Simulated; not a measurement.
# C4H8O2: one molecule under many settings

Aim: run C4H8O2 under a spread of inputs, and see what each costs and gives.

Program: an electronic-structure code, Gaussian basis. Level of theory: the settings change from run to run. These are calculated values, not measurements.

## (1) The relaxed structure

The structure was relaxed beforehand with PBE0-D4 in a triple-zeta def2 set.

SMILES `CCC(=O)OC`, 14 atoms, charge 0, spin multiplicity 1.

Atoms are counted from 1 here; the program's logs count them from 0.

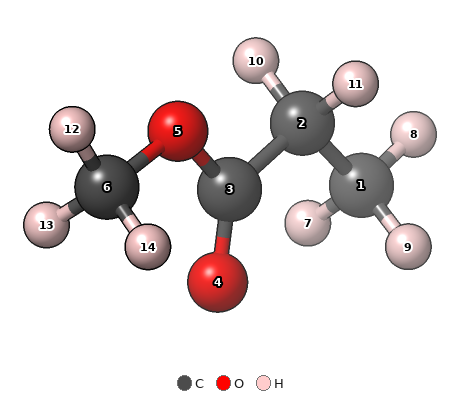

The structure; carbon dark grey, oxygen red, hydrogen pink; atoms are numbered from 1 in the order of the file.

## (2) BHLYP/cc-pVDZ

in.yaml

```yaml
crystal:
  periodic: [false, false, false]
  atoms:
    - {symbol: C, position_ang: [-0.071813, -2.283325, -0.173333]}
    - {symbol: C, position_ang: [0.695054, -0.989301, -0.002259]}
    - {symbol: C, position_ang: [-0.194435, 0.222609, 0.005118]}
    - {symbol: O, position_ang: [-1.391665, 0.213978, -0.094807]}
    - {symbol: O, position_ang: [0.524296, 1.346463, 0.141518]}
    - {symbol: C, position_ang: [-0.231498, 2.552047, 0.162803]}
    - {symbol: H, position_ang: [-0.625728, -2.289091, -1.113089]}
    - {symbol: H, position_ang: [0.610359, -3.135278, -0.170114]}
    - {symbol: H, position_ang: [-0.796124, -2.418472, 0.631003]}
    - {symbol: H, position_ang: [1.434489, -0.848863, -0.796924]}
    - {symbol: H, position_ang: [1.267444, -0.979711, 0.930848]}
    - {symbol: H, position_ang: [0.492222, 3.355630, 0.280656]}
    - {symbol: H, position_ang: [-0.788227, 2.674264, -0.767504]}
    - {symbol: H, position_ang: [-0.937274, 2.549849, 0.994785]}
basis:
  gaussian: {orbitals: cc-pVDZ}
hamiltonian: {xc: {name: BHLYP}}
output: {forces: true}
```

Started as:

```sh
$ dft run in.yaml --threads 2 --pin off --events-out ev --progress --plain --max-ram 32768MiB --backend cpu
```

Standard output, cut to the lines that bear on the results:

```text
Functional definition: BHLYP
  name "BHLYP"
  cite "Becke, J. Chem. Phys. 98, 1372 (1993) doi:10.1063/1.464304"
  cite "Becke, Phys. Rev. A 38, 3098 (1988) doi:10.1103/PhysRevA.38.3098"
  cite "Lee, Yang & Parr, Phys. Rev. B 37, 785 (1988) doi:10.1103/PhysRevB.37.785"
[...]
1122 factors; integrals over basis functions are off by at most 1.1e-3 eV
[...]
mean field -8368.62827107 eV, -307.5414165019 hartree, gradient 8.1e-5 eV, S^2 0.000000; 0 other end points of the search recorded, 0 dependent functions left out
[...]
reference -8368.62845187 eV, -307.5414231461 hartree; 24, 24 occupied and 100, 100 virtual orbitals, 1122 factors
Total energy: -8368.62845187 eV, -307.5414231461 hartree
Atom 0 at    -0.071813    -2.283325    -0.173333 Å, force     0.001988    -0.004096     0.000789 eV/Å
Atom 1 at     0.695054    -0.989301    -0.002259 Å, force    -0.030982     0.017100    -0.001281 eV/Å
Atom 2 at    -0.194435     0.222609     0.005118 Å, force    -0.212429     0.137438    -0.007265 eV/Å
Atom 3 at    -1.391665     0.213978    -0.094807 Å, force     0.467492     0.011689     0.038073 eV/Å
Atom 4 at     0.524296     1.346463     0.141518 Å, force    -0.277314    -0.100043    -0.028313 eV/Å
Atom 5 at    -0.231498     2.552047     0.162803 Å, force     0.080624    -0.083223     0.000493 eV/Å
Atom 6 at    -0.625728    -2.289091    -1.113089 Å, force    -0.030099     0.002546    -0.045790 eV/Å
Atom 7 at     0.610359    -3.135278    -0.170114 Å, force     0.028440    -0.038290    -0.000249 eV/Å
Atom 8 at    -0.796124    -2.418472     0.631003 Å, force    -0.038112    -0.003140     0.038886 eV/Å
Atom 9 at     1.434489    -0.848863    -0.796924 Å, force     0.008705     0.021403    -0.016057 eV/Å
Atom 10 at     1.267444    -0.979711     0.930848 Å, force     0.006158     0.018391     0.019725 eV/Å
Atom 11 at     0.492222     3.355630     0.280656 Å, force     0.020598     0.017134     0.002740 eV/Å
Atom 12 at    -0.788227     2.674264    -0.767504 Å, force    -0.011454     0.002536    -0.015986 eV/Å
Atom 13 at    -0.937274     2.549849     0.994785 Å, force    -0.013616     0.000556     0.014237 eV/Å
Dipole moment:     0.330951     0.109476     0.036071 e Å
```

It took 4.6 s on 2 threads, shared host.

Largest force 0.469 eV/Å, dipole 1.68 D.

## (3) r2SCAN0/6-31++G**

This run has charge -1, multiplicity 2, restricted open-shell orbitals, finite nuclei.

in.yaml, as its differences from that of step 2:

```diff
@@ -18,4 +18,5 @@
 basis:
-  gaussian: {orbitals: cc-pVDZ}
-hamiltonian: {xc: {name: BHLYP}}
-output: {forces: true}
+  gaussian: {orbitals: "6-31++G**", nuclear_model: gaussian}
+total_charge: -1
+magnetization: {spin_polarized: false, initial_magnetization: 1}
+hamiltonian: {xc: {name: r2SCAN0}}
```

Same command.

Standard output, cut to the lines that bear on the results:

```text
Functional definition: r2SCAN0
  name "r2SCAN0"
  cite "Bursch, Neugebauer, Ehlert & Grimme, J. Chem. Phys. 156, 134105 (2022) doi:10.1063/5.0086040"
  cite "Furness, Kaplan, Ning, Perdew & Sun, J. Phys. Chem. Lett. 11, 8208 (2020) doi:10.1021/acs.jpclett.0c02405"
  cite "Furness, Kaplan, Ning, Perdew & Sun, J. Phys. Chem. Lett. 11, 9248 (2020) doi:10.1021/acs.jpclett.0c03077"
  parent r2scan
[...]
1624 factors; their error is unknown
[...]
mean field -8367.05417333 eV, -307.4835694770 hartree, gradient 2.3e-5 eV, S^2 0.750000; 12 other end points of the search recorded, 0 dependent functions left out
reference -8367.05420070 eV, -307.4835704828 hartree; 25, 24 occupied and 137, 138 virtual orbitals, 1624 factors
Total energy: -8367.05420070 eV, -307.4835704828 hartree
```

It took 84 s on 2 threads, shared host; peak memory 0.94 GiB.

## (4) PBE-QIDH/6-31G*

in.yaml, as its differences from that of step 3:

```diff
@@ -18,5 +18,4 @@
 basis:
-  gaussian: {orbitals: "6-31++G**", nuclear_model: gaussian}
-total_charge: -1
-magnetization: {spin_polarized: false, initial_magnetization: 1}
-hamiltonian: {xc: {name: r2SCAN0}}
+  gaussian: {orbitals: "6-31G*"}
+hamiltonian: {xc: {name: PBE-QIDH}}
+output: {forces: true}
```

Launched as before.

Standard output, cut to the lines that bear on the results:

```text
Functional definition: PBE-QIDH
  name "PBE-QIDH"
  cite "Brémond, Sancho-García, Pérez-Jiménez & Adamo, J. Chem. Phys. 141, 031101 (2014) doi:10.1063/1.4890314"
  cite "Perdew, Burke & Ernzerhof, Phys. Rev. Lett. 77, 3865 (1996) doi:10.1103/PhysRevLett.77.3865"
[...]
1085 factors; integrals over basis functions are off by at most 1.1e-3 eV
[...]
mean field -8350.63566430 eV, -306.8802003988 hartree, gradient 2.0e-6 eV, S^2 0.000000; 0 other end points of the search recorded, 0 dependent functions left out
6 core orbitals not correlated: weight in the atoms' cores, before any rotation towards them, 1.000 or more for the frozen orbitals, at most 0.000 for the correlated occupied ones
reference -8350.63567133 eV, -306.8802006573 hartree; 18, 18 occupied and 82, 82 virtual orbitals, 1085 factors
second order -26.80381269 eV of doubles, -0.00000000 eV of singles
[...]
Atom 4 at     0.524296     1.346463     0.141518 Å, force     0.104843     0.064741     0.014792 eV/Å
Atom 5 at    -0.231498     2.552047     0.162803 Å, force    -0.119774     0.026997    -0.008540 eV/Å
Atom 6 at    -0.625728    -2.289091    -1.113089 Å, force     0.050899     0.012553     0.067442 eV/Å
Atom 7 at     0.610359    -3.135278    -0.170114 Å, force    -0.041204     0.066278     0.000827 eV/Å
Atom 8 at    -0.796124    -2.418472     0.631003 Å, force     0.062873     0.021967    -0.053566 eV/Å
Atom 9 at     1.434489    -0.848863    -0.796924 Å, force    -0.064488    -0.026767     0.054907 eV/Å
Atom 10 at     1.267444    -0.979711     0.930848 Å, force    -0.051305    -0.017505    -0.070951 eV/Å
Atom 11 at     0.492222     3.355630     0.280656 Å, force    -0.050144    -0.109155    -0.012068 eV/Å
Atom 12 at    -0.788227     2.674264    -0.767504 Å, force     0.067666    -0.028160     0.091620 eV/Å
Atom 13 at    -0.937274     2.549849     0.994785 Å, force     0.082594    -0.015647    -0.081662 eV/Å
Dipole moment:     0.319226     0.119843     0.035854 e Å
```

Wall time 9 s (2 threads, shared host).

Largest force 0.489 eV/Å, dipole 1.65 D.

## (5) PBE/cc-pVDZ

Set apart from the defaults: multiplicity 3, atoms shaken by 0.15 Å, a grid of angular degree 47, a point charge of 2.00 e beside it.

in.yaml

```yaml
crystal:
  periodic: [false, false, false]
  atoms:
    - {symbol: C, position_ang: [-0.203749, -1.985521, -0.053192]}
    - {symbol: C, position_ang: [0.745061, -1.134652, -0.271062]}
    - {symbol: C, position_ang: [-0.452911, -0.053799, 0.140540]}
    - {symbol: O, position_ang: [-1.132655, 0.636824, -0.285387]}
    - {symbol: O, position_ang: [0.543745, 1.520887, 0.112208]}
    - {symbol: C, position_ang: [-0.333739, 2.614092, 0.209900]}
    - {symbol: H, position_ang: [-0.567589, -1.983942, -0.987556]}
    - {symbol: H, position_ang: [0.853318, -3.085032, -0.314007]}
    - {symbol: H, position_ang: [-0.809212, -2.400442, 0.548578]}
    - {symbol: H, position_ang: [1.328133, -0.862741, -0.705631]}
    - {symbol: H, position_ang: [1.394862, -1.010557, 0.965101]}
    - {symbol: H, position_ang: [0.447309, 3.334488, 0.438895]}
    - {symbol: H, position_ang: [-0.938051, 2.664345, -0.579153]}
    - {symbol: H, position_ang: [-1.070766, 2.693689, 0.854608]}
basis:
  gaussian: {orbitals: cc-pVDZ, final_grid: {core_spheres: 20, valence_spheres: 16, degree: 47}, point_charges: [{charge: 2.00, position_ang: [4.956, -0.793, 0.966]}]}
magnetization: {spin_polarized: true, initial_magnetization: 2}
hamiltonian: {xc: {name: PBE}}
output: {forces: true}
```

Same command.

Standard output, cut to the lines that bear on the results:

```text
Functional definition: PBE
  name "PBE"
  cite "Perdew, Burke & Ernzerhof, Phys. Rev. Lett. 77, 3865 (1996) doi:10.1103/PhysRevLett.77.3865"
  parent pbe
[...]
1454 factors; their error is unknown
[...]
mean field -8345.43895734 eV, -306.6892249405 hartree, gradient 5.7e-5 eV, S^2 2.005118; 4 other end points of the search recorded, 0 dependent functions left out
[...]
reference -8345.43899537 eV, -306.6892263382 hartree; 25, 23 occupied and 99, 101 virtual orbitals, 1454 factors
Total energy: -8345.43899537 eV, -306.6892263382 hartree
Atom 0 at    -0.203749    -1.985521    -0.053192 Å, force     3.572101    -7.968793    -4.460156 eV/Å
Atom 1 at     0.745061    -1.134652    -0.271062 Å, force   -14.781141    -1.107965    23.506254 eV/Å
Atom 2 at    -0.452911    -0.053799     0.140540 Å, force    11.870110   -10.531145     8.508665 eV/Å
[...]
Atom 4 at     0.543745     1.520887     0.112208 Å, force     2.847934     1.323057     1.378164 eV/Å
Atom 5 at    -0.333739     2.614092     0.209900 Å, force     6.162753    -0.149821    -0.397175 eV/Å
Atom 6 at    -0.567589    -1.983942    -0.987556 Å, force    -3.074751    -1.079714    -4.456856 eV/Å
Atom 7 at     0.853318    -3.085032    -0.314007 Å, force    -2.418314     0.842740     0.279796 eV/Å
Atom 8 at    -0.809212    -2.400442     0.548578 Å, force    -4.305486    -2.606383     6.008779 eV/Å
Atom 9 at     1.328133    -0.862741    -0.705631 Å, force    21.835003     9.442160   -18.621904 eV/Å
Atom 10 at     1.394862    -1.010557     0.965101 Å, force    -0.624255     0.109706    -2.477620 eV/Å
Atom 11 at     0.447309     3.334488     0.438895 Å, force     0.084563     1.459953    -0.352210 eV/Å
Atom 12 at    -0.938051     2.664345    -0.579153 Å, force    -1.748453     1.409855    -5.090277 eV/Å
Atom 13 at    -1.070766     2.693689     0.854608 Å, force    -3.574517    -0.431831     5.466226 eV/Å
Dipole moment:    -0.738102     0.321285    -0.199757 e Å
```

Run time: 11 s. Hardware: 2 threads, shared host.

Largest force 30.211 eV/Å, dipole 3.98 D, ⟨S²⟩ 2.005.

## (6) RPA/STO-3G

This run has atoms shaken by 0.03 Å, the search for lower states set to off.

in.yaml

```yaml
crystal:
  periodic: [false, false, false]
  atoms:
    - {symbol: C, position_ang: [-0.066413, -2.316980, -0.172727]}
    - {symbol: C, position_ang: [0.727092, -1.006810, 0.046878]}
    - {symbol: C, position_ang: [-0.153788, 0.185161, 0.001715]}
    - {symbol: O, position_ang: [-1.360405, 0.162519, -0.107214]}
    - {symbol: O, position_ang: [0.541926, 1.343545, 0.129591]}
    - {symbol: C, position_ang: [-0.263496, 2.556208, 0.153040]}
    - {symbol: H, position_ang: [-0.682603, -2.265412, -1.083354]}
    - {symbol: H, position_ang: [0.591953, -3.116394, -0.238587]}
    - {symbol: H, position_ang: [-0.823439, -2.365137, 0.613010]}
    - {symbol: H, position_ang: [1.426782, -0.872349, -0.802845]}
    - {symbol: H, position_ang: [1.330243, -0.964957, 0.964429]}
    - {symbol: H, position_ang: [0.476874, 3.382044, 0.289412]}
    - {symbol: H, position_ang: [-0.732607, 2.693662, -0.770068]}
    - {symbol: H, position_ang: [-0.935330, 2.516657, 1.043202]}
basis:
  gaussian: {orbitals: STO-3G}
hamiltonian: {xc: {name: HF}}
correlation: {method: rpa}
scf: {lower_state_search: off}
```

Same command.

Standard output, cut to the lines that bear on the results:

```text
Functional definition: HF
  name "HF"
  cite "Fock, Z. Phys. 61, 126 (1930) doi:10.1007/BF01340294"
  parent pbe
[...]
543 factors; integrals over basis functions are off by at most 4.2e-5 eV
[...]
mean field -8216.56576820 eV, -301.9532225931 hartree, gradient 2.1e-6 eV, S^2 0.000000; 0 other end points of the search recorded, 0 dependent functions left out
6 core orbitals not correlated: weight in the atoms' cores, before any rotation towards them, 1.000 or more for the frozen orbitals, at most 0.000 for the correlated occupied ones
reference -8216.56576820 eV, -301.9532225931 hartree; 18, 18 occupied and 14, 14 virtual orbitals, 543 factors
Total energy: -8226.79935878 eV, -302.3293001101 hartree
Checks for a lower state left out: stability, starts, cluster_reference, orbital_swaps, neighbouring_geometries, increment
```

Wall time 0.5 s (2 threads, shared host).

(Part 1 of 2 ends here.)
